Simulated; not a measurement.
Ge8N: geometry relaxation (part 1 of 2)

System: Ge8N (defect cell, 9 atoms in the cell).
Method: DFT LDA, scalar-relativistic, plane waves, PAW, PAW set soft_1, no spin polarisation.

The structure derives from an entry of the Crystallography Open Database. Figures and captions count atoms from 1; the log counts them from 0 in places.

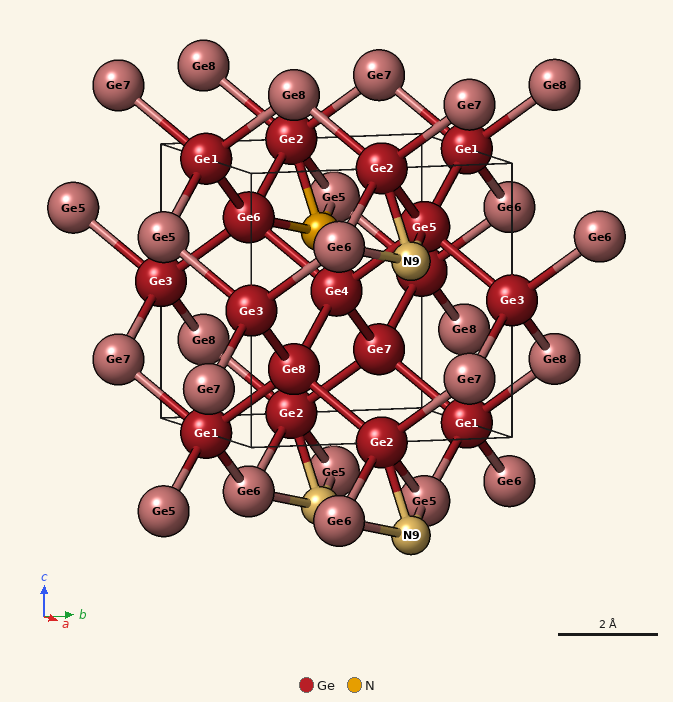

Figure 1. The input geometry (ball-and-stick view of the cell of the calculation, seen slightly off an axis; neighbours outside the cell are drawn fainter; atoms are numbered from 1 in the order of the input).

Input
```yaml
crystal:
  lattice:
    - [5.6214248924, 0.0, 0.0]
    - [0.0, -5.6214248924, 0.0]
    - [0.0, 0.0, -5.6214248924]
  atoms:
    - { symbol: Ge, position: [0.5, 0.0, 0.0] }
    - { symbol: Ge, position: [0.0, 0.5, 0.0] }
    - { symbol: Ge, position: [0.0, 0.0, 0.5] }
    - { symbol: Ge, position: [0.5, 0.5, 0.5] }
    - { symbol: Ge, position: [0.75, 0.75, 0.75] }
    - { symbol: Ge, position: [0.25, 0.25, 0.75] }
    - { symbol: Ge, position: [0.25, 0.75, 0.25] }
    - { symbol: Ge, position: [0.75, 0.25, 0.25] }
    - { symbol: "N", position: [1.0833333333, 0.5833333333, 0.6666666667] }
basis:
  ecutwfc: 420
kpoints:
  mp_grid: { grid: [6, 6, 6] }
hamiltonian:
  xc: lda
  pseudopotentials: { kind: paw, paw: { folder: soft_1 } }
scf:
  occupations: { method: gaussian, width: 0.15 }
output:
  forces: true
  stress: true
  eigenvalues: true
  write_density: true
  write_potential: true
  elf: true
  volumetric_format: npy
relax:
  adjacent_minimum: "off"
  f_tol: 0.03
  max_steps: 40
```

Launched with:
```bash
dft run input.yaml --threads 4 --pin off --max-ram 8192MiB --backend cpu --events-out ev --progress --plain --runs-dir out
```

The program's output
```
Warning: [file] the record states the generating functional pbe (its physics header spells it `PBE`), which answers neither for hamiltonian.xc's functional nor for the lda family's — results may be inconsistent (PPs are generated against a specific XC)
Warning: [file] the record states the generating functional pbe (its physics header spells it `PBE`), which answers neither for hamiltonian.xc's functional nor for the lda family's — results may be inconsistent (PPs are generated against a specific XC)
Warning: output.stress: scf.convergence.dr2_threshold = 1e-7 eV (the SCF's general default) is looser than the 9e-10 eV advised for a printed stress (1e-10 eV for each atom of the cell: 9). What an SCF threshold leaves in a stress goes as its square root, and in the free energy as the threshold itself, and one threshold admits the most on a small cell: of the crystals measured, under no hybrid functional and no lock of the moments, on runs that ended without the residual-converged pass, on stresses that held no estimate of that error, the worst erred by over 100 MPa in a component at 1e-7 eV an atom and by under 5 at 1e-10. Every solve of this run answers to scf.convergence.dr2_threshold, and the tensor of one is reported: a single SCF on the reported geometry and on this run's grids (its basis.xc_grid and basis.ecutrho_ratio typed), with scf.convergence.dr2_threshold at 9e-10 eV or tighter, prints it and tightens no other solve. Else set scf.convergence.dr2_threshold to 9e-10 eV or tighter. The threshold is an SCF's pass mark: one that does not reach it within its budget of iterations ends unconverged, or closes short of it on a stop that the run arms, and scf.convergence.dr2_threshold's page says what that costs each kind of run
Engine: dft, x86_64-unknown-linux-gnu
Pseudopotentials: kind: paw
Pseudopotential: Ge, paw, valence charge 14, recommended cutoff 420 eV (normal), [file]
Pseudopotential: N, paw, valence charge 5, recommended cutoff 420 eV (normal), [file]
Functional definition: SPW92
  exchange = slater_x
  correlation = pw_c
Crystal: 9 atoms, lattice volume = 177.639 Å³
Basis set: ecut = 420 eV, 3431 PW (Γ)
Bands: 71, of which v1, the nominal top of the filled ones, is band 59 counted from 1 (58 counted from 0)
Symmetry: 2 space group operations
Space group: Cm (ITA 8), of the structure as read, at distance tolerance 5.6e-5 Å
k-points: 68 of 216 (time reversal used)
Non-local potential: Ge, projectors of the file, l = 0: 2, l = 1: 2, l = 2: 3, l = 3: 1
Non-local potential: N, projectors of the file, l = 0: 2, l = 1: 2, l = 2: 1
PAW form: soft (Blöchl's): semilocal exchange-correlation on the pseudo side does not see the compensation charge
PAW frozen core: Ge, regenerated for the run's functional, and the local potential with it (the file was generated under x = pbe(κ = 0.804, μ = 0.2195149727645171), c = pbe(β = 0.06672455060314922))
PAW frozen core: N, regenerated for the run's functional, and the local potential with it (the file was generated under x = pbe(κ = 0.804, μ = 0.2195149727645171), c = pbe(β = 0.06672455060314922))
PAW one-centre angular grid: Ge, 590 points (default); XC on 64 Gauss nodes
PAW one-centre angular grid: N, 110 points (default); XC on 64 Gauss nodes
Initial density: superposition of atomic densities (chi_scale 0.1, normalization cell, long waves kept (reshape's long-wave potential 0.19 eV rms))
Initial wavefunctions: pseudopotential atomic-orbital guess
Functional: x = slater, c = lda
SCF iter   1: F=—  HF=-34096.795061 eV  |F-HF|=—  |Δ(HF+E_count)|=         —  Δρ=4.02e-2  dr2=3.49e0  ethr=3.10e-3  ⟨swp⟩=6.3  Hψ=17476  notcnv=0
preconditioner: auto → Kerker (q_TF=auto, 2.545 Å⁻¹)  [metal: Δε(μ)=0.034 eV  Ē_g=22.190 eV  σ=0.150 eV  W_gap=0.13  n_scr=56 (ndim 8)  ℏωp=30.1 eV  f_vac=0.000  D(μ)=3.30/eV (n_scr^D=18)]
SCF iter   2: F=—  HF=-34096.405696 eV  |F-HF|=—  |Δ(HF+E_count)|=   3.89e-1  Δρ=2.46e-2  dr2=1.50e0  ethr=2.98e-3  ⟨swp⟩=2.0  Hψ=5978  notcnv=0  defer=194
SCF iter   3: F=—  HF=-34096.053903 eV  |F-HF|=—  |Δ(HF+E_count)|=   3.52e-1  Δρ=4.78e-3  dr2=7.52e-2  ethr=1.28e-3  ⟨swp⟩=2.1  Hψ=5624  notcnv=0  defer=341
SCF iter   4: F=—  HF=-34096.046995 eV  |F-HF|=—  |Δ(HF+E_count)|=   6.91e-3  Δρ=2.40e-3  dr2=9.98e-3  ethr=6.43e-5  ⟨swp⟩=2.0  Hψ=9432  notcnv=0  defer=365
SCF iter   5: F=—  HF=-34096.037032 eV  |F-HF|=—  |Δ(HF+E_count)|=   9.96e-3  Δρ=1.12e-3  dr2=2.39e-3  ethr=8.53e-6  ⟨swp⟩=2.0  Hψ=8514  notcnv=0  defer=366
SCF iter   6: F=—  HF=-34096.037223 eV  |F-HF|=—  |Δ(HF+E_count)|=   1.92e-4  Δρ=2.31e-4  dr2=1.19e-4  ethr=2.05e-6  ⟨swp⟩=2.1  Hψ=5714  notcnv=0  defer=366
SCF iter   7: F=-34096.037243 eV  HF=-34096.037252 eV  |F-HF|=9.49e-6  |Δ(HF+E_count)|=   2.87e-5  Δρ=6.78e-5  dr2=1.59e-5  ethr=1.92e-8  ⟨swp⟩=13.9  Hψ=40707  notcnv=0
SCF 1 converged in 7 iterations: F = -34096.037243 eV  dr2 = 1.59e-5
  greatest PAW one-centre occupation: 0.998 electrons in one spin orbital (limit 2), on the Ge atom at site 1 (counted from 0), in its partial waves of l = 2
relax step   1: F+E_penalty+E_count = -34096.03724253 eV  Δ(F+E_penalty+E_count) = +0.000e0 eV  max|allowed force component| = 1.006e0 eV/Å  Δτ_max = 0.0000 Å  (7 SCF iters, dr2 threshold 2.25e-5 eV, accepted)
Initial density: handed on by an earlier stage of this run
Initial wavefunctions: those handed on with the density
iter 1 solved again at ethr=5.07e-5 eV; its pass at ethr=3.10e-3 eV (dr2=5.93e-2 eV) is discarded
SCF iter   1: F=—  HF=-34096.264033 eV  |F-HF|=—  |Δ(HF+E_count)|=         —  Δρ=7.02e-3  dr2=5.91e-2  ethr=5.07e-5  ⟨swp⟩=1.0  Hψ=15190  notcnv=0  defer=268
preconditioner: auto → LDOS  [metal: Δε(μ)=0.013 eV  Ē_g=22.235 eV  σ=0.150 eV  W_gap=0.05  n_scr=56 (ndim 8)  ℏωp=30.1 eV  f_vac=0.043  D(μ)=3.38/eV (n_scr^D=18)  β→1.0]
SCF iter   2: F=—  HF=-34096.254561 eV  |F-HF|=—  |Δ(HF+E_count)|=   9.47e-3  Δρ=1.97e-3  dr2=8.10e-3  ethr=5.05e-5  ⟨swp⟩=2.0  Hψ=8444  notcnv=0  defer=268
SCF iter   3: F=—  HF=-34096.252472 eV  |F-HF|=—  |Δ(HF+E_count)|=   2.09e-3  Δρ=7.04e-4  dr2=1.51e-3  ethr=6.92e-6  ⟨swp⟩=2.0  Hψ=8474  notcnv=0  defer=268
SCF iter   4: F=—  HF=-34096.252067 eV  |F-HF|=—  |Δ(HF+E_count)|=   4.05e-4  Δρ=2.44e-4  dr2=1.61e-4  ethr=1.29e-6  ⟨swp⟩=2.6  Hψ=8744  notcnv=0  defer=269
SCF iter   5: F=—  HF=-34096.252043 eV  |F-HF|=—  |Δ(HF+E_count)|=   2.47e-5  Δρ=1.09e-4  dr2=3.42e-5  ethr=5.41e-8  ⟨swp⟩=14.3  Hψ=42026  notcnv=0
SCF iter   6: F=-34096.252032 eV  HF=-34096.252035 eV  |F-HF|=3.96e-6  |Δ(HF+E_count)|=   7.11e-6  Δρ=4.07e-5  dr2=4.29e-6  ethr=2.93e-8  ⟨swp⟩=11.0  Hψ=41862  notcnv=0
SCF 2 converged in 6 iterations: F = -34096.252032 eV  dr2 = 4.29e-6
relax step   2: F+E_penalty+E_count = -34096.25203151 eV  Δ(F+E_penalty+E_count) = -2.148e-1 eV  max|allowed force component| = 8.782e-1 eV/Å  Δτ_max = 0.0950 Å  (6 SCF iters, dr2 threshold 6.33e-5 eV, accepted)
SCF iter   1: F=—  HF=-34096.620853 eV  |F-HF|=—  |Δ(HF+E_count)|=         —  Δρ=1.54e-2  dr2=3.33e-1  ethr=2.10e-3  ⟨swp⟩=4.5  Hψ=10757  notcnv=0  defer=300
preconditioner: auto → LDOS  [metal: Δε(μ)=0.017 eV  Ē_g=22.290 eV  σ=0.150 eV  W_gap=0.06  n_scr=56 (ndim 8)  ℏωp=30.1 eV  f_vac=0.042  D(μ)=3.36/eV (n_scr^D=18)  β→1.0]
SCF iter   2: F=—  HF=-34096.566480 eV  |F-HF|=—  |Δ(HF+E_count)|=   5.44e-2  Δρ=4.47e-3  dr2=3.30e-2  ethr=2.84e-4  ⟨swp⟩=2.0  Hψ=7298  notcnv=0  defer=384
SCF iter   3: F=—  HF=-34096.560273 eV  |F-HF|=—  |Δ(HF+E_count)|=   6.21e-3  Δρ=2.37e-3  dr2=1.57e-2  ethr=2.82e-5  ⟨swp⟩=2.0  Hψ=8444  notcnv=0  defer=384
SCF iter   4: F=—  HF=-34096.556623 eV  |F-HF|=—  |Δ(HF+E_count)|=   3.65e-3  Δρ=1.10e-3  dr2=2.99e-3  ethr=1.34e-5  ⟨swp⟩=2.0  Hψ=5484  notcnv=0  defer=384
SCF iter   5: F=—  HF=-34096.556131 eV  |F-HF|=—  |Δ(HF+E_count)|=   4.91e-4  Δρ=3.41e-4  dr2=3.26e-4  ethr=2.56e-6  ⟨swp⟩=2.0  Hψ=7500  notcnv=0  defer=384
SCF iter   6: F=—  HF=-34096.556013 eV  |F-HF|=—  |Δ(HF+E_count)|=   1.19e-4  Δρ=8.28e-5  dr2=1.66e-5  ethr=2.78e-7  ⟨swp⟩=2.0  Hψ=8563  notcnv=0  defer=384
SCF iter   7: F=-34096.556010 eV  HF=-34096.556011 eV  |F-HF|=1.02e-6  |Δ(HF+E_count)|=   1.84e-6  Δρ=2.44e-5  dr2=1.28e-6  ethr=1.42e-8  ⟨swp⟩=15.1  Hψ=41872  notcnv=0
SCF 3 converged in 7 iterations: F = -34096.556010 eV  dr2 = 1.28e-6
relax step   3: F+E_penalty+E_count = -34096.55600980 eV  Δ(F+E_penalty+E_count) = -3.040e-1 eV  max|allowed force component| = 4.637e-1 eV/Å  Δτ_max = 0.1949 Å  (7 SCF iters, dr2 threshold 4.82e-5 eV, accepted)
iter 1 solved again at ethr=2.51e-4 eV; its pass at ethr=3.10e-3 eV (dr2=2.93e-1 eV) is discarded
SCF iter   1: F=—  HF=-34096.923335 eV  |F-HF|=—  |Δ(HF+E_count)|=         —  Δρ=1.62e-2  dr2=2.91e-1  ethr=2.51e-4  ⟨swp⟩=1.1  Hψ=16559  notcnv=0  defer=351
preconditioner: auto → LDOS  [metal: Δε(μ)=0.011 eV  Ē_g=22.321 eV  σ=0.150 eV  W_gap=0.04  n_scr=56 (ndim 8)  ℏωp=30.1 eV  f_vac=0.037  D(μ)=2.92/eV (n_scr^D=18)  β→1.0]
SCF iter   2: F=—  HF=-34096.872388 eV  |F-HF|=—  |Δ(HF+E_count)|=   5.09e-2  Δρ=4.67e-3  dr2=3.04e-2  ethr=2.49e-4  ⟨swp⟩=2.0  Hψ=6204  notcnv=0  defer=351
SCF iter   3: F=—  HF=-34096.865188 eV  |F-HF|=—  |Δ(HF+E_count)|=   7.20e-3  Δρ=2.01e-3  dr2=1.14e-2  ethr=2.60e-5  ⟨swp⟩=2.0  Hψ=8607  notcnv=0  defer=359
SCF iter   4: F=—  HF=-34096.862117 eV  |F-HF|=—  |Δ(HF+E_count)|=   3.07e-3  Δρ=9.57e-4  dr2=1.89e-3  ethr=9.74e-6  ⟨swp⟩=3.0  Hψ=8703  notcnv=0  defer=366
SCF iter   5: F=—  HF=-34096.861688 eV  |F-HF|=—  |Δ(HF+E_count)|=   4.29e-4  Δρ=2.45e-4  dr2=1.73e-4  ethr=1.62e-6  ⟨swp⟩=2.0  Hψ=5730  notcnv=0  defer=366
SCF iter   6: F=-34096.861627 eV  HF=-34096.861631 eV  |F-HF|=4.34e-6  |Δ(HF+E_count)|=   5.67e-5  Δρ=5.23e-5  dr2=5.75e-6  ethr=5.12e-8  ⟨swp⟩=14.3  Hψ=40518  notcnv=0
SCF 4 converged in 6 iterations: F = -34096.861627 eV  dr2 = 5.75e-6
relax step   4: F+E_penalty+E_count = -34096.86162713 eV  Δ(F+E_penalty+E_count) = -3.056e-1 eV  max|allowed force component| = 4.062e-1 eV/Å  Δτ_max = 0.1946 Å  (6 SCF iters, dr2 threshold 5.99e-5 eV, accepted)
SCF iter   1: F=—  HF=-34097.041007 eV  |F-HF|=—  |Δ(HF+E_count)|=         —  Δρ=1.36e-2  dr2=1.58e-1  ethr=2.64e-3  ⟨swp⟩=4.9  Hψ=11204  notcnv=0  defer=313
preconditioner: auto → LDOS  [metal: Δε(μ)=0.004 eV  Ē_g=22.284 eV  σ=0.150 eV  W_gap=0.01  n_scr=56 (ndim 8)  ℏωp=30.1 eV  f_vac=0.031  D(μ)=3.09/eV (n_scr^D=18)  β→1.0]
SCF iter   2: F=—  HF=-34097.016300 eV  |F-HF|=—  |Δ(HF+E_count)|=   2.47e-2  Δρ=2.71e-3  dr2=1.46e-2  ethr=1.35e-4  ⟨swp⟩=2.0  Hψ=10024  notcnv=0  defer=339
SCF iter   3: F=—  HF=-34097.013392 eV  |F-HF|=—  |Δ(HF+E_count)|=   2.91e-3  Δρ=1.22e-3  dr2=5.60e-3  ethr=1.25e-5  ⟨swp⟩=2.0  Hψ=8498  notcnv=0  defer=339
SCF iter   4: F=—  HF=-34097.011544 eV  |F-HF|=—  |Δ(HF+E_count)|=   1.85e-3  Δρ=4.65e-4  dr2=6.09e-4  ethr=4.79e-6  ⟨swp⟩=2.0  Hψ=7913  notcnv=0  defer=339
SCF iter   5: F=—  HF=-34097.011388 eV  |F-HF|=—  |Δ(HF+E_count)|=   1.56e-4  Δρ=1.50e-4  dr2=7.08e-5  ethr=5.21e-7  ⟨swp⟩=2.5  Hψ=8596  notcnv=0  defer=339
SCF iter   6: F=-34097.011354 eV  HF=-34097.011356 eV  |F-HF|=2.51e-6  |Δ(HF+E_count)|=   3.13e-5  Δρ=3.51e-5  dr2=3.78e-6  ethr=3.93e-8  ⟨swp⟩=15.9  Hψ=47563  notcnv=0
SCF 5 converged in 6 iterations: F = -34097.011354 eV  dr2 = 3.78e-6
relax step   5: F+E_penalty+E_count = -34097.01135391 eV  Δ(F+E_penalty+E_count) = -1.497e-1 eV  max|allowed force component| = 2.810e-1 eV/Å  Δτ_max = 0.2000 Å  (6 SCF iters, dr2 threshold 4.60e-5 eV, accepted)
SCF iter   1: F=—  HF=-34097.034799 eV  |F-HF|=—  |Δ(HF+E_count)|=         —  Δρ=7.84e-3  dr2=6.55e-2  ethr=4.39e-4  ⟨swp⟩=4.6  Hψ=13484  notcnv=0  defer=57
preconditioner: auto → LDOS  [metal: Δε(μ)=0.007 eV  Ē_g=22.229 eV  σ=0.150 eV  W_gap=0.03  n_scr=56 (ndim 8)  ℏωp=30.1 eV  f_vac=0.027  D(μ)=3.62/eV (n_scr^D=18)  β→1.0]
SCF iter   2: F=—  HF=-34097.023275 eV  |F-HF|=—  |Δ(HF+E_count)|=   1.15e-2  Δρ=1.81e-3  dr2=6.52e-3  ethr=5.60e-5  ⟨swp⟩=2.0  Hψ=6876  notcnv=0  defer=256
SCF iter   3: F=—  HF=-34097.021884 eV  |F-HF|=—  |Δ(HF+E_count)|=   1.39e-3  Δρ=6.52e-4  dr2=1.75e-3  ethr=5.57e-6  ⟨swp⟩=2.0  Hψ=8496  notcnv=0  defer=256
SCF iter   4: F=—  HF=-34097.021355 eV  |F-HF|=—  |Δ(HF+E_count)|=   5.29e-4  Δρ=1.94e-4  dr2=1.22e-4  ethr=1.50e-6  ⟨swp⟩=2.0  Hψ=8486  notcnv=0  defer=256
SCF iter   5: F=-34097.021310 eV  HF=-34097.021332 eV  |F-HF|=2.17e-5  |Δ(HF+E_count)|=   2.30e-5  Δρ=7.82e-5  dr2=1.91e-5  ethr=3.23e-8  ⟨swp⟩=13.4  Hψ=38237  notcnv=0
SCF 6 converged in 5 iterations: F = -34097.021310 eV  dr2 = 1.91e-5
relax step   6: F+E_penalty+E_count = -34097.02130987 eV  Δ(F+E_penalty+E_count) = -9.956e-3 eV  max|allowed force component| = 4.042e-1 eV/Å  Δτ_max = 0.1240 Å  (5 SCF iters, dr2 threshold 3.78e-5 eV, accepted)
SCF iter   1: F=—  HF=-34097.017415 eV  |F-HF|=—  |Δ(HF+E_count)|=         —  Δρ=1.06e-2  dr2=9.27e-2  ethr=1.15e-3  ⟨swp⟩=4.7  Hψ=10820  notcnv=0  defer=206
preconditioner: auto → LDOS  [metal: Δε(μ)=0.006 eV  Ē_g=22.159 eV  σ=0.150 eV  W_gap=0.02  n_scr=56 (ndim 8)  ℏωp=30.1 eV  f_vac=0.023  D(μ)=3.39/eV (n_scr^D=18)  β→1.0]
SCF iter   2: F=—  HF=-34097.004540 eV  |F-HF|=—  |Δ(HF+E_count)|=   1.29e-2  Δρ=2.12e-3  dr2=6.30e-3  ethr=7.92e-5  ⟨swp⟩=2.0  Hψ=6954  notcnv=0  defer=319
SCF iter   3: F=—  HF=-34097.003313 eV  |F-HF|=—  |Δ(HF+E_count)|=   1.23e-3  Δρ=6.99e-4  dr2=1.54e-3  ethr=5.38e-6  ⟨swp⟩=2.0  Hψ=8517  notcnv=0  defer=319
SCF iter   4: F=—  HF=-34097.002676 eV  |F-HF|=—  |Δ(HF+E_count)|=   6.37e-4  Δρ=1.70e-4  dr2=6.66e-5  ethr=1.31e-6  ⟨swp⟩=2.0  Hψ=8506  notcnv=0  defer=319
SCF iter   5: F=-34097.002650 eV  HF=-34097.002665 eV  |F-HF|=1.45e-5  |Δ(HF+E_count)|=   1.15e-5  Δρ=6.10e-5  dr2=1.23e-5  ethr=5.69e-8  ⟨swp⟩=15.8  Hψ=46635  notcnv=0
SCF 7 converged in 5 iterations: F = -34097.002650 eV  dr2 = 1.23e-5
relax step   7: F+E_penalty+E_count = -34097.00265015 eV  Δ(F+E_penalty+E_count) = +1.866e-2 eV  max|allowed force component| = 1.965e-1 eV/Å  Δτ_max = 0.1833 Å  (5 SCF iters, dr2 threshold 7.82e-5 eV, rejected (line search))
SCF iter   1: F=—  HF=-34097.048530 eV  |F-HF|=—  |Δ(HF+E_count)|=         —  Δρ=9.57e-3  dr2=7.50e-2  ethr=7.05e-4  ⟨swp⟩=4.3  Hψ=11370  notcnv=0  defer=215
preconditioner: auto → LDOS  [metal: Δε(μ)=0.013 eV  Ē_g=22.227 eV  σ=0.150 eV  W_gap=0.05  n_scr=56 (ndim 8)  ℏωp=30.1 eV  f_vac=0.024  D(μ)=3.51/eV (n_scr^D=18)  β→1.0]
SCF iter   2: F=—  HF=-34097.036221 eV  |F-HF|=—  |Δ(HF+E_count)|=   1.23e-2  Δρ=1.97e-3  dr2=4.23e-3  ethr=6.41e-5  ⟨swp⟩=2.0  Hψ=6825  notcnv=0  defer=309
SCF iter   3: F=—  HF=-34097.035314 eV  |F-HF|=—  |Δ(HF+E_count)|=   9.07e-4  Δρ=6.58e-4  dr2=9.64e-4  ethr=3.61e-6  ⟨swp⟩=2.9  Hψ=9113  notcnv=0  defer=309
SCF iter   4: F=—  HF=-34097.035001 eV  |F-HF|=—  |Δ(HF+E_count)|=   3.13e-4  Δρ=1.44e-4  dr2=3.84e-5  ethr=8.24e-7  ⟨swp⟩=3.0  Hψ=8897  notcnv=0  defer=309
SCF iter   5: F=—  HF=-34097.034999 eV  |F-HF|=—  |Δ(HF+E_count)|=   1.37e-6  Δρ=4.49e-5  dr2=6.70e-6  ethr=3.28e-8  ⟨swp⟩=2.0  Hψ=8472  notcnv=0  defer=309
SCF iter   6: F=—  HF=-34097.034997 eV  |F-HF|=—  |Δ(HF+E_count)|=   2.50e-6  Δρ=1.42e-5  dr2=6.05e-7  ethr=5.73e-9  ⟨swp⟩=2.0  Hψ=8478  notcnv=0  defer=309
SCF iter   7: F=—  HF=-34097.034997 eV  |F-HF|=—  |Δ(HF+E_count)|=   8.60e-8  Δρ=6.10e-6  dr2=1.24e-7  ethr=8.55e-11  ⟨swp⟩=13.4  Hψ=37086  notcnv=0
SCF iter   8: F=-34097.034997 eV  HF=-34097.034997 eV  |F-HF|=9.08e-9  |Δ(HF+E_count)|=   2.88e-8  Δρ=1.99e-6  dr2=1.27e-8  ethr=8.55e-11  ⟨swp⟩=7.8  Hψ=26614  notcnv=0
SCF 8 converged in 8 iterations: F = -34097.034997 eV  dr2 = 1.27e-8
relax step   8: F+E_penalty+E_count = -34097.03499679 eV  Δ(F+E_penalty+E_count) = -1.369e-2 eV  max|allowed force component| = 4.765e-2 eV/Å  Δτ_max = 0.0599 Å  (8 SCF iters, accepted)
SCF iter   1: F=—  HF=-34097.036342 eV  |F-HF|=—  |Δ(HF+E_count)|=         —  Δρ=1.40e-3  dr2=1.83e-3  ethr=1.59e-5  ⟨swp⟩=3.6  Hψ=11811  notcnv=0  defer=339
preconditioner: auto → LDOS  [metal: Δε(μ)=0.009 eV  Ē_g=22.223 eV  σ=0.150 eV  W_gap=0.03  n_scr=56 (ndim 8)  ℏωp=30.1 eV  f_vac=0.024  D(μ)=3.54/eV (n_scr^D=18)  β→1.0]
SCF iter   2: F=—  HF=-34097.036041 eV  |F-HF|=—  |Δ(HF+E_count)|=   3.01e-4  Δρ=3.00e-4  dr2=1.97e-4  ethr=1.56e-6  ⟨swp⟩=3.0  Hψ=9795  notcnv=0  defer=339
SCF iter   3: F=—  HF=-34097.035997 eV  |F-HF|=—  |Δ(HF+E_count)|=   4.44e-5  Δρ=1.08e-4  dr2=4.62e-5  ethr=1.68e-7  ⟨swp⟩=2.0  Hψ=8492  notcnv=0  defer=339
SCF iter   4: F=—  HF=-34097.035985 eV  |F-HF|=—  |Δ(HF+E_count)|=   1.21e-5  Δρ=2.63e-5  dr2=3.02e-6  ethr=3.95e-8  ⟨swp⟩=3.0  Hψ=8947  notcnv=0  defer=339
SCF iter   5: F=—  HF=-34097.035984 eV  |F-HF|=—  |Δ(HF+E_count)|=   5.64e-7  Δρ=1.13e-5  dr2=3.94e-7  ethr=2.59e-9  ⟨swp⟩=2.0  Hψ=8483  notcnv=0  defer=339
SCF iter   6: F=-34097.035984 eV  HF=-34097.035984 eV  |F-HF|=1.43e-8  |Δ(HF+E_count)|=   1.89e-7  Δρ=2.80e-6  dr2=2.43e-8  ethr=8.55e-11  ⟨swp⟩=14.1  Hψ=37040  notcnv=0
SCF 9 converged in 6 iterations: F = -34097.035984 eV  dr2 = 2.43e-8
relax step   9: F+E_penalty+E_count = -34097.03598380 eV  Δ(F+E_penalty+E_count) = -9.870e-4 eV  max|allowed force component| = 2.764e-2 eV/Å  Δτ_max = 0.0230 Å  (6 SCF iters, accepted)
```

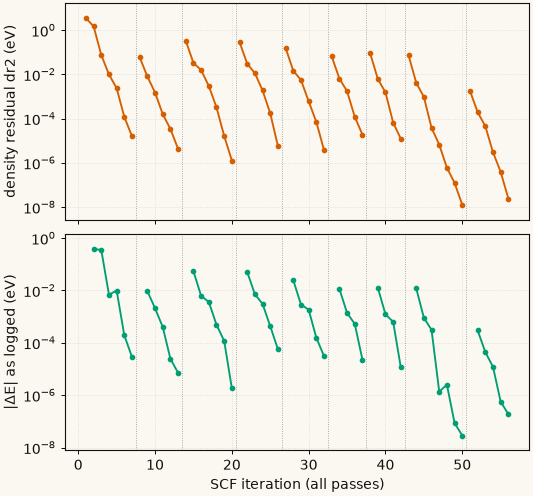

Figure 2. Convergence of the self-consistent field: density residual dr2 and size of the energy change against the SCF iteration. The dotted lines part the SCF passes of the relaxation: geometry steps, rejected trials and re-solves on a re-selected basis. The 9 passes take 5 to 8 iterations each, 56 in all.

Time and hardware: the LDA relaxation behind this (9 atoms in its input) took 2 min of wall time on 4 threads of Intel Xeon 6975P-C (Granite Rapids), with a peak memory of 1 GiB. The host was shared with other jobs. The program was a development build.
